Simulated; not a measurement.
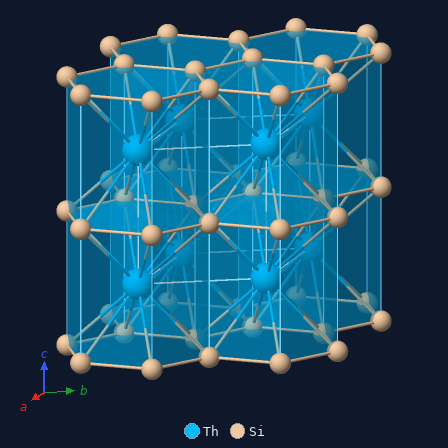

System: ThSi₂, space group P6/mmm (No. 191). The picture shows the conventional cell.

Structure:
```
Th Si
1.0
     3.98500    0.00000    0.00000
    -1.99250    3.45111    0.00000
     0.00000    0.00000    4.22000
Th Si
1 2
Direct
  0.00000 0.00000 0.00000
  0.66667 0.33333 0.50000
  0.33333 0.66667 0.50000
```

Calculation: all-electron LAPW DFT, no spin polarisation; energies at scaled volumes of the given cell, shape and fractions fixed, counted from the fit's minimum, third-order Birch-Murnaghan fit. Level: PBE.

- k mesh: 8×8×6
- occupations: Fermi–Dirac
- smearing width: 0.05 eV
- potentials: all electron LAPW, scalar relativistic
- program settings: basis error eV/atom 0.001

Describe the result: the energy and pressure against volume. The volume takes the values 18.57, 18.96, 19.35, 19.73, 20.12, 20.51 Å³/atom.

A third-order Birch–Murnaghan fit gives V0 = 20.46 Å³/atom, B0 = 108 GPa and B′ = 4.9. The energy falls from 70.89 meV/atom at volume 18.57 Å³/atom to 0.04 meV/atom at 20.51 Å³/atom. The pressure falls from 13.23 GPa at volume 18.57 Å³/atom to −0.27 GPa at 20.51 Å³/atom, and changes sign near 20.46 Å³/atom.

| volume (Å³/atom) | energy (meV/atom) | pressure (GPa) |
| --- | --- | --- |
| 18.57 | 70.89 | 13.23 |
| 18.96 | 43.04 | 9.91 |
| 19.35 | 22.79 | 6.93 |
| 19.73 | 9.36 | 4.27 |
| 20.12 | 1.97 | 1.90 |
| 20.51 | 0.04 | −0.27 |

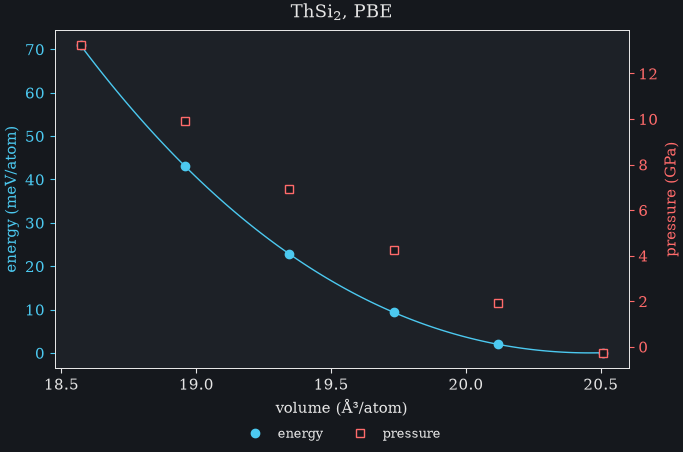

Caveats: the fit and the printed pressures don't fully agree, or the minimum lies near the end of the range; spin-orbit coupling left out, heavy elements; shape and atomic fractions are frozen while scaling, which makes layered, chain and framework solids too stiff.

Cost: the PBE equation of state behind this (3 atoms in its input) took 21 s of wall time on 4 threads of Intel Xeon 6975P-C (Granite Rapids). The host was shared, and the program was a development build.
